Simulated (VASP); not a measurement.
# Gap, carriers and strain in AgCl, part 5 of 6

Aim: the gap of AgCl, the masses at its band edges and their response to strain. The start is a computed cell from the Materials Project.

VASP 6.6.1, plane waves and PAW; the level of theory is named at each step.

So far, least gap on mesh and path (eV): step 3 (bands on a dense mesh, LDA) 0.304; step 5 (bands with spin-orbit coupling, LDA, spin-orbit coupling) 0.215; step 8 (bands on the mesh of the strain series, LDA) 0.304; step 10 (bands of the strained cell, strain hydrostatic -0.5 %, LDA) 0.309.

## (12) Bands of the strained cell, strain hydrostatic 0.5 %

Level of this step: LDA; plane waves and PAW (Ag, Cl) (VASP).

Input file INCAR:

```
SYSTEM = AgCl
PREC = Accurate
ENCUT = 400
EDIFF = 1E-06
NELM = 100
ISMEAR = 0
SIGMA = 0.02
LREAL = .FALSE.
ALGO = Normal
GGA = CA
NBANDS = 21
LASPH = .TRUE.
LORBIT = 11
LWAVE = .FALSE.
LCHARG = .FALSE.
KPAR = 4
ISIF = 2
```

Input file POSCAR:

```
AgCl
1.0
    3.4511428650      0.0000000000      0.0000000000
    0.0000000000      3.4511428650      0.0000000000
    0.0000000000      0.0000000000      3.4511428650
Ag Cl
1 1
Direct
    0.0000000000      0.0000000000      0.0000000000
    0.5000000000      0.5000000000      0.5000000000
```

Input file KPOINTS:

```
Automatic mesh
0
Gamma
8 8 8
0 0 0
```

Input file KPOINTS_OPT:

```
Line mode
16
Line-mode
Reciprocal
  0.00000000   0.00000000   0.00000000 GAMMA
  0.00000000   0.50000000   0.00000000 X

  0.00000000   0.50000000   0.00000000 X
  0.50000000   0.50000000   0.00000000 M

  0.50000000   0.50000000   0.00000000 M
  0.00000000   0.00000000   0.00000000 GAMMA

  0.00000000   0.00000000   0.00000000 GAMMA
  0.50000000   0.50000000   0.50000000 R

  0.50000000   0.50000000   0.50000000 R
  0.00000000   0.50000000   0.00000000 X

  0.50000000   0.50000000   0.00000000 M
  0.50000000   0.50000000   0.50000000 R
```

PAW data sets: Ag and Cl (LDA family, release 64).

Run with:

```bash
$ mpirun -np 4 vasp_std
```

The log of the run:

```text
[... set-up lines as in an earlier step ...]
 entering main loop
       N       E                     dE             d eps       ncg     rms          rms(c)
DAV:   1     0.874556345708E+02    0.87456E+02   -0.68655E+03  1510   0.618E+02
DAV:   2    -0.328902248723E+01   -0.90745E+02   -0.82121E+02  1713   0.171E+02
DAV:   3    -0.662818182845E+01   -0.33392E+01   -0.33187E+01  1784   0.332E+01
DAV:   4    -0.664742853604E+01   -0.19247E-01   -0.19244E-01  1663   0.283E+00
[...]
DAV:  10    -0.636812048596E+01   -0.97426E-05   -0.67697E-05  1655   0.583E-02    0.255E-02
DAV:  11    -0.636811866833E+01    0.18176E-05   -0.16703E-06  1710   0.957E-03    0.600E-03
DAV:  12    -0.636811856290E+01    0.10543E-06   -0.11030E-06  1195   0.602E-03
   1 F= -.63681186E+01 E0= -.63681186E+01  d E =-.431576E-28
 Start KPOINTS_OPT (optional k-point list driver)
k-point batch [1-35\96]
       N       E                     dE             ncg
DAV:   1     0.338927373491E+04   -0.10336E+05     1526
DAV:   2     0.151613013901E+03   -0.32377E+04     1713
DAV:   3     0.322009510596E+02   -0.11941E+03     1780
DAV:   4     0.315055393366E+02   -0.69541E+00     1646
DAV:   5     0.314978559890E+02   -0.76833E-02     1821
DAV:   6     0.314977394318E+02   -0.11656E-03     1660
DAV:   7     0.314977375725E+02   -0.18593E-05     1629
DAV:   8     0.314977374163E+02   -0.15611E-06     1123
[...]
k-point batch [71-96\96]
       N       E                     dE             ncg
DAV:   1     0.874454455015E+04   -0.13547E+05     1124
DAV:   2     0.639193672787E+04   -0.23526E+04     1358
DAV:   3     0.630571138017E+04   -0.86225E+02     1303
DAV:   4     0.630520968383E+04   -0.50170E+00     1241
DAV:   5     0.630520442359E+04   -0.52602E-02     1280
DAV:   6     0.630520434550E+04   -0.78083E-04     1280
DAV:   7     0.630520434431E+04   -0.11991E-05     1097
DAV:   8     0.630520434419E+04   -0.11233E-06      854
```

It took 11 s on 4 MPI ranks of Intel Xeon Platinum 8488C (Sapphire Rapids), shared host; peak memory 0.6 GiB.

From OUTCAR (step 12):

```text
  Total       -2.1268454     -2.1268454     -2.1268454     -0.0000000     -0.0000000     -0.0000000
  in kB      -82.9006029    -82.9006029    -82.9006029     -0.0000000     -0.0000000     -0.0000000
  external PRESSURE =     -82.9006029 kB  Pullay stress =       0.0000000 kB

  FREE ENERGIE OF THE ION-ELECTRON SYSTEM (eV)
  ---------------------------------------------------
  free  energy   TOTEN  =        -6.3681185629 eV

  energy  without entropy=       -6.3681185629  energy(sigma->0) =       -6.36811856

[... 3 parts as in an earlier step ...]

[... 1 further part left out ...]
[key lines of the parts left out:]
E-fermi :   3.6443
```

The run ends at a pressure of -8.29 GPa.

## (13) Strained cell, atoms relaxed, strain along x -0.5 %

INCAR, as its differences from that of step 12:

```diff
@@ -10,3 +10,3 @@
 GGA = CA
-NBANDS = 21
+NBANDS = 15
 LASPH = .TRUE.
@@ -16,2 +16,5 @@
 KPAR = 4
+IBRION = 2
+NSW = 30
 ISIF = 2
+EDIFFG = -0.003
```

Input file POSCAR:

```
AgCl
1.0
    3.4168031350      0.0000000000      0.0000000000
    0.0000000000      3.4339730000      0.0000000000
    0.0000000000      0.0000000000      3.4339730000
Ag Cl
1 1
Direct
    0.0000000000      0.0000000000      0.0000000000
    0.5000000000      0.5000000000      0.5000000000
```

KPOINTS is that of step 12.

Run with:

```bash
$ mpirun -np 4 vasp_std
```

The log of the run:

```text
[... set-up lines as in an earlier step ...]
 entering main loop
       N       E                     dE             d eps       ncg     rms          rms(c)
DAV:   1     0.799986736522E+02    0.79999E+02   -0.74193E+03  2378   0.869E+02
DAV:   2    -0.398695651281E+01   -0.83986E+02   -0.77843E+02  2817   0.203E+02
DAV:   3    -0.666529964196E+01   -0.26783E+01   -0.26735E+01  2621   0.389E+01
DAV:   4    -0.668206753402E+01   -0.16768E-01   -0.16767E-01  2866   0.339E+00
[...]
DAV:   9    -0.640700394160E+01    0.35943E-03   -0.48242E-04  2768   0.376E-01    0.659E-02
DAV:  10    -0.640701528648E+01   -0.11345E-04   -0.77539E-05  2663   0.797E-02    0.282E-02
DAV:  11    -0.640701497337E+01    0.31311E-06   -0.92034E-07  2084   0.934E-03
   1 F= -.64070150E+01 E0= -.64070150E+01  d E =-.640701E+01
[...]
reached required accuracy - stopping structural energy minimisation
```

Elapsed: 6.2 s, on 4 MPI ranks; peak memory 0.57 GiB; 22 s of CPU time.

Parts of OUTCAR (step 13):

```text
  Total       -1.8803637     -1.9376263     -1.9376263      0.0000000      0.0000000     -0.0000000
  in kB      -74.7719561    -77.0489783    -77.0489783      0.0000000      0.0000000     -0.0000000
  external PRESSURE =     -76.2899709 kB  Pullay stress =       0.0000000 kB

 POSITION                                       TOTAL-FORCE (eV/Angst)
 -----------------------------------------------------------------------------------
      0.00000      0.00000      0.00000         0.000000      0.000000      0.000000
      1.70840      1.71699      1.71699         0.000000      0.000000      0.000000
 -----------------------------------------------------------------------------------
    total drift:                                0.000000      0.000000     -0.000000

  FREE ENERGIE OF THE ION-ELECTRON SYSTEM (eV)
  ---------------------------------------------------
  free  energy   TOTEN  =        -6.4070149734 eV

  energy  without entropy=       -6.4070149734  energy(sigma->0) =       -6.40701497

[... 1 part as in an earlier step ...]

[... 3 further parts left out ...]
[key lines of the parts left out:]
E-fermi :   3.9202
```

The run keeps the 16 symmetry operations of its start, so it cannot find a distortion of lower symmetry.

The forces vanish from the start, and no atom moves.

## (14) Bands of the strained cell, strain along x -0.5 %

INCAR, as its differences from that of step 13:

```diff
@@ -10,3 +10,3 @@
 GGA = CA
-NBANDS = 15
+NBANDS = 21
 LASPH = .TRUE.
@@ -16,5 +16,2 @@
 KPAR = 4
-IBRION = 2
-NSW = 30
 ISIF = 2
-EDIFFG = -0.003
```

POSCAR is that of step 13.

KPOINTS is that of step 13.

Input file KPOINTS_OPT:

```
Line mode
16
Line-mode
Reciprocal
  0.00000000   0.00000000   0.00000000 GAMMA
  0.00000000   0.00000000   0.50000000 X

  0.00000000   0.00000000   0.50000000 X
  0.00000000   0.50000000   0.50000000 M

  0.00000000   0.50000000   0.50000000 M
  0.00000000   0.00000000   0.00000000 GAMMA

  0.00000000   0.00000000   0.00000000 GAMMA
  0.50000000   0.00000000   0.00000000 Z

  0.50000000   0.00000000   0.00000000 Z
  0.50000000   0.00000000   0.50000000 R

  0.50000000   0.00000000   0.50000000 R
  0.50000000   0.50000000   0.50000000 A

  0.50000000   0.50000000   0.50000000 A
  0.50000000   0.00000000   0.00000000 Z

  0.00000000   0.00000000   0.50000000 X
  0.50000000   0.00000000   0.50000000 R

  0.00000000   0.50000000   0.50000000 M
  0.50000000   0.50000000   0.50000000 A
```

Run with:

```bash
$ mpirun -np 4 vasp_std
```

The log of the run:

```text
[... set-up lines as in an earlier step ...]
 entering main loop
       N       E                     dE             d eps       ncg     rms          rms(c)
DAV:   1     0.903692911585E+02    0.90369E+02   -0.70220E+03  3214   0.626E+02
DAV:   2    -0.319740380289E+01   -0.93567E+02   -0.84250E+02  3706   0.172E+02
DAV:   3    -0.666160825057E+01   -0.34642E+01   -0.34403E+01  3828   0.339E+01
DAV:   4    -0.668205780318E+01   -0.20450E-01   -0.20447E-01  3498   0.289E+00
[...]
DAV:  10    -0.640701670579E+01   -0.82819E-05   -0.60338E-05  3435   0.560E-02    0.235E-02
DAV:  11    -0.640701506871E+01    0.16371E-05   -0.16657E-06  3705   0.102E-02    0.492E-03
DAV:  12    -0.640701498494E+01    0.83768E-07   -0.84557E-07  2230   0.544E-03
   1 F= -.64070150E+01 E0= -.64070150E+01  d E =-.925321E-24
 Start KPOINTS_OPT (optional k-point list driver)
k-point batch [1-75\144]
       N       E                     dE             ncg
DAV:   1     0.751623191167E+04   -0.18611E+05     3238
DAV:   2     0.582379571730E+03   -0.69339E+04     3615
DAV:   3     0.329802234136E+03   -0.25258E+03     3863
DAV:   4     0.328368495281E+03   -0.14337E+01     3480
DAV:   5     0.328352955135E+03   -0.15540E-01     3953
DAV:   6     0.328352726032E+03   -0.22910E-03     3654
DAV:   7     0.328352722361E+03   -0.36709E-05     3503
DAV:   8     0.328352722055E+03   -0.30679E-06     2379
k-point batch [76-144\144]
       N       E                     dE             ncg
DAV:   1     0.988551122057E+04   -0.35702E+05     3018
DAV:   2     0.372101704222E+04   -0.61645E+04     3557
DAV:   3     0.350921747658E+04   -0.21180E+03     3506
DAV:   4     0.350798925529E+04   -0.12282E+01     3304
DAV:   5     0.350797613144E+04   -0.13124E-01     3449
DAV:   6     0.350797593570E+04   -0.19573E-03     3406
DAV:   7     0.350797593266E+04   -0.30433E-05     2960
DAV:   8     0.350797593236E+04   -0.30071E-06     2191
```

Elapsed: 16 s, on 4 MPI ranks; peak memory 0.7 GiB; 61 s of CPU time.

From OUTCAR (step 14):

```text
  Total       -1.8828442     -1.9400842     -1.9400842      0.0000000      0.0000000     -0.0000000
  in kB      -74.8705900    -77.1467168    -77.1467168      0.0000000      0.0000000     -0.0000000
  external PRESSURE =     -76.3880079 kB  Pullay stress =       0.0000000 kB

  FREE ENERGIE OF THE ION-ELECTRON SYSTEM (eV)
  ---------------------------------------------------
  free  energy   TOTEN  =        -6.4070149849 eV

  energy  without entropy=       -6.4070149849  energy(sigma->0) =       -6.40701498

[... 2 parts as in an earlier step ...]

[... 2 further parts left out ...]
[key lines of the parts left out:]
E-fermi :   3.8825
```

Within 0.02 Å the cell has space group Pm-3m; at a tight tolerance a small distortion makes it P4/mmm.

Electronic bands along the path, in eV, zero at the valence-band top; v1 is the highest filled band, c1 the lowest empty one:

```tsv
point	v4	v3	v2	v1	c1	c2	c3	c4
Γ	-1.87	-1.55	-1.55	-1.50	0.30	9.26	9.29	13.34
X	-1.82	-1.50	-0.01	0.00	4.64	5.32	9.23	9.74
M	-2.16	-2.16	-1.57	-0.86	2.51	8.70	8.70	10.47
Γ	-1.87	-1.55	-1.55	-1.50	0.30	9.26	9.29	13.34
Z	-1.82	-1.48	-0.01	-0.01	4.61	5.34	9.22	9.77
R	-2.18	-2.17	-1.56	-0.89	2.56	8.65	8.70	10.45
A	-1.54	-0.21	-0.20	-0.20	4.50	4.51	4.51	6.46
Z	-1.82	-1.48	-0.01	-0.01	4.61	5.34	9.22	9.77
jump to X	-1.82	-1.50	-0.01	0.00	4.64	5.32	9.23	9.74
R	-2.18	-2.17	-1.56	-0.89	2.56	8.65	8.70	10.45
jump to M	-2.16	-2.16	-1.57	-0.86	2.51	8.70	8.70	10.47
A	-1.54	-0.21	-0.20	-0.20	4.50	4.51	4.51	6.46
```

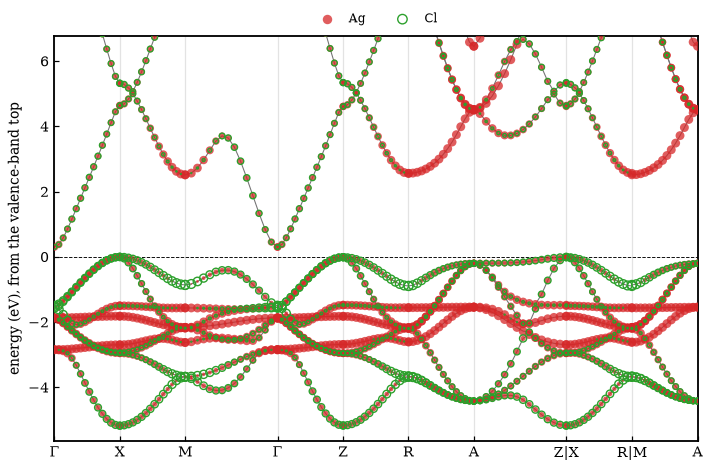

Electronic bands along the path; dots are coloured as in the legend, and their area grows with the weight.

Between step 8 and this run (strain along x -0.5 %) the value for the least gap on mesh and path moves from 0.304 eV to 0.299 eV.

## (15) Strained cell, atoms relaxed, strain along x 0.5 %

INCAR, as its differences from that of step 14:

```diff
@@ -10,3 +10,3 @@
 GGA = CA
-NBANDS = 21
+NBANDS = 15
 LASPH = .TRUE.
@@ -16,2 +16,5 @@
 KPAR = 4
+IBRION = 2
+NSW = 30
 ISIF = 2
+EDIFFG = -0.003
```

POSCAR, as its differences from that of step 14:

```diff
@@ -2,3 +2,3 @@
 1.0
-    3.4168031350      0.0000000000      0.0000000000
+    3.4511428650      0.0000000000      0.0000000000
     0.0000000000      3.4339730000      0.0000000000
```

KPOINTS is that of step 14.

Run with:

```bash
$ mpirun -np 4 vasp_std
```

The log of the run:

```text
[... set-up lines as in an earlier step ...]
 entering main loop
       N       E                     dE             d eps       ncg     rms          rms(c)
DAV:   1     0.806911605429E+02    0.80691E+02   -0.75901E+03  2402   0.878E+02
DAV:   2    -0.387304399605E+01   -0.84564E+02   -0.77974E+02  2775   0.203E+02
DAV:   3    -0.664693134290E+01   -0.27739E+01   -0.27676E+01  2684   0.392E+01
DAV:   4    -0.666510819671E+01   -0.18177E-01   -0.18176E-01  2782   0.350E+00
[...]
DAV:   9    -0.638798719106E+01    0.37787E-03   -0.49656E-04  2740   0.383E-01    0.682E-02
DAV:  10    -0.638799937665E+01   -0.12186E-04   -0.82055E-05  2670   0.816E-02    0.289E-02
DAV:  11    -0.638799907999E+01    0.29665E-06   -0.99240E-07  2021   0.100E-02
   1 F= -.63879991E+01 E0= -.63879991E+01  d E =-.638800E+01
[...]
reached required accuracy - stopping structural energy minimisation
```

It took 7 s on 4 MPI ranks; peak memory 0.56 GiB.

Parts of OUTCAR (step 15):

```text
  Total       -2.0612281     -2.0051501     -2.0051501      0.0000000      0.0000000      0.0000000
  in kB      -81.1483987    -78.9406659    -78.9406659      0.0000000      0.0000000      0.0000000
  external PRESSURE =     -79.6765768 kB  Pullay stress =       0.0000000 kB

 POSITION                                       TOTAL-FORCE (eV/Angst)
 -----------------------------------------------------------------------------------
      0.00000      0.00000      0.00000         0.000000      0.000000      0.000000
      1.72557      1.71699      1.71699         0.000000      0.000000      0.000000
 -----------------------------------------------------------------------------------
    total drift:                                0.000000      0.000000     -0.000000

  FREE ENERGIE OF THE ION-ELECTRON SYSTEM (eV)
  ---------------------------------------------------
  free  energy   TOTEN  =        -6.3879990800 eV

  energy  without entropy=       -6.3879990800  energy(sigma->0) =       -6.38799908

[... 2 parts as in an earlier step ...]

[... 2 further parts left out ...]
[key lines of the parts left out:]
E-fermi :   3.7127
```

The forces vanish from the start, and no atom moves.

## (16) Bands of the strained cell, strain along x 0.5 %

INCAR, as its differences from that of step 15:

```diff
@@ -10,3 +10,3 @@
 GGA = CA
-NBANDS = 15
+NBANDS = 21
 LASPH = .TRUE.
@@ -16,5 +16,2 @@
 KPAR = 4
-IBRION = 2
-NSW = 30
 ISIF = 2
-EDIFFG = -0.003
```

POSCAR is that of step 15.

KPOINTS is that of step 15.

KPOINTS_OPT is that of step 14.

Run with:

```bash
$ mpirun -np 4 vasp_std
```

The log of the run:

```text
[... set-up lines as in an earlier step ...]
 entering main loop
       N       E                     dE             d eps       ncg     rms          rms(c)
DAV:   1     0.859148719293E+02    0.85915E+02   -0.70769E+03  3286   0.622E+02
DAV:   2    -0.342350608473E+01   -0.89338E+02   -0.80852E+02  3741   0.169E+02
DAV:   3    -0.664695215397E+01   -0.32234E+01   -0.32030E+01  3774   0.325E+01
DAV:   4    -0.666514433829E+01   -0.18192E-01   -0.18190E-01  3547   0.272E+00
[...]
DAV:  10    -0.638800095991E+01   -0.90095E-05   -0.64083E-05  3465   0.572E-02    0.246E-02
DAV:  11    -0.638799920548E+01    0.17544E-05   -0.16758E-06  3700   0.989E-03    0.549E-03
DAV:  12    -0.638799910783E+01    0.97647E-07   -0.98868E-07  2401   0.579E-03
   1 F= -.63879991E+01 E0= -.63879991E+01  d E =-.219504E-27
 Start KPOINTS_OPT (optional k-point list driver)
k-point batch [1-75\144]
       N       E                     dE             ncg
DAV:   1     0.747480216733E+04   -0.19126E+05     3174
DAV:   2     0.466787153571E+03   -0.70080E+04     3678
DAV:   3     0.205508423858E+03   -0.26128E+03     3780
DAV:   4     0.203979840138E+03   -0.15286E+01     3544
DAV:   5     0.203963000083E+03   -0.16840E-01     4011
DAV:   6     0.203962746224E+03   -0.25386E-03     3576
DAV:   7     0.203962742051E+03   -0.41731E-05     3567
DAV:   8     0.203962741715E+03   -0.33593E-06     2403
k-point batch [76-144\144]
       N       E                     dE             ncg
DAV:   1     0.957650249038E+04   -0.35615E+05     3002
DAV:   2     0.333223617780E+04   -0.62443E+04     3508
DAV:   3     0.310988139888E+04   -0.22235E+03     3481
DAV:   4     0.310858946723E+04   -0.12919E+01     3238
DAV:   5     0.310857561069E+04   -0.13857E-01     3461
DAV:   6     0.310857540534E+04   -0.20536E-03     3362
DAV:   7     0.310857540213E+04   -0.32061E-05     2981
DAV:   8     0.310857540181E+04   -0.31711E-06     2227
```

Elapsed: 13 s, on 4 MPI ranks; peak memory 0.69 GiB.

OUTCAR, selected parts (step 16):

```text
  Total       -2.0634363     -2.0073811     -2.0073811     -0.0000000      0.0000000      0.0000000
  in kB      -81.2353308    -79.0284986    -79.0284986     -0.0000000      0.0000000      0.0000000
  external PRESSURE =     -79.7641093 kB  Pullay stress =       0.0000000 kB

  FREE ENERGIE OF THE ION-ELECTRON SYSTEM (eV)
  ---------------------------------------------------
  free  energy   TOTEN  =        -6.3879991078 eV

  energy  without entropy=       -6.3879991078  energy(sigma->0) =       -6.38799911

[... 3 parts as in an earlier step ...]

[... 1 further part left out ...]
[key lines of the parts left out:]
E-fermi :   3.7729
```

Electronic bands along the path, in eV, zero at the valence-band top; v1 is the highest filled band, c1 the lowest empty one:

```tsv
point	v4	v3	v2	v1	c1	c2	c3	c4
Γ	-1.85	-1.53	-1.49	-1.49	0.30	9.27	9.30	13.24
X	-1.80	-1.47	-0.01	0.00	4.62	5.29	9.26	9.72
M	-2.15	-2.15	-1.54	-0.88	2.58	8.63	8.63	10.44
Γ	-1.85	-1.53	-1.49	-1.49	0.30	9.27	9.30	13.24
Z	-1.80	-1.49	0.00	0.00	4.64	5.27	9.27	9.81
R	-2.14	-2.13	-1.55	-0.85	2.54	8.63	8.68	10.45
A	-1.52	-0.20	-0.20	-0.19	4.54	4.54	4.55	6.41
Z	-1.80	-1.49	0.00	0.00	4.64	5.27	9.27	9.81
jump to X	-1.80	-1.47	-0.01	0.00	4.62	5.29	9.26	9.72
R	-2.14	-2.13	-1.55	-0.85	2.54	8.63	8.68	10.45
jump to M	-2.15	-2.15	-1.54	-0.88	2.58	8.63	8.63	10.44
A	-1.52	-0.20	-0.20	-0.19	4.54	4.54	4.55	6.41
```

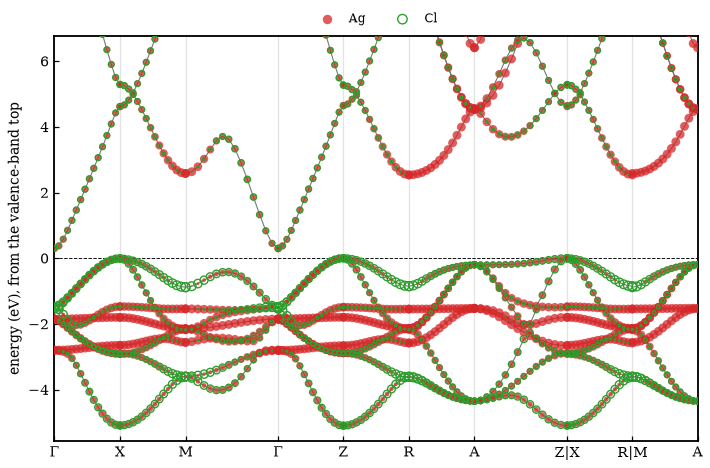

Electronic bands along the path; dots are coloured as in the legend, and their area grows with the weight.

For the least gap on mesh and path, step 8 gave 0.304 eV; this run, with strain along x 0.5 %, gives 0.298 eV.

## (17) Deformation of the gap

This step: gap under strain, LDA; plane waves and PAW (VASP 6.6.1).

The slopes are differences of the gaps above.

This step runs nothing: it gathers the runs above.

Linear strain along the axis, or along all three; slopes differ where strain splits an edge or moves it to another point. Gap under strain:

```tsv
strain	gap at -0.5 % (eV)	gap unstrained (eV)	gap at +0.5 % (eV)	slope under compression (eV per unit strain)	slope under tension (eV per unit strain)
hydrostatic	0.3093	0.3043	0.3001	-1	-0.84
along x	0.2989	0.3043	0.298	1.08	-1.26
```

(Part 5 of 6 ends here.)

[Lines on the potential files, build, host, timing and source positions are cut from VASP's logs without a mark.]

[Logs are printed without paths, hosts, clocks, repeated set-up lines and the standing remarks that a program may print on its own settings, such as how far it seeks lower states.]

[Hosts, paths, dates, database ids (printed as entryN), source tags and the programs' standing remarks are cut or masked in the printed files.]

[In band tables of VASP the shares of atoms and orbitals are scaled to a sum of 1 inside the atoms' spheres.]
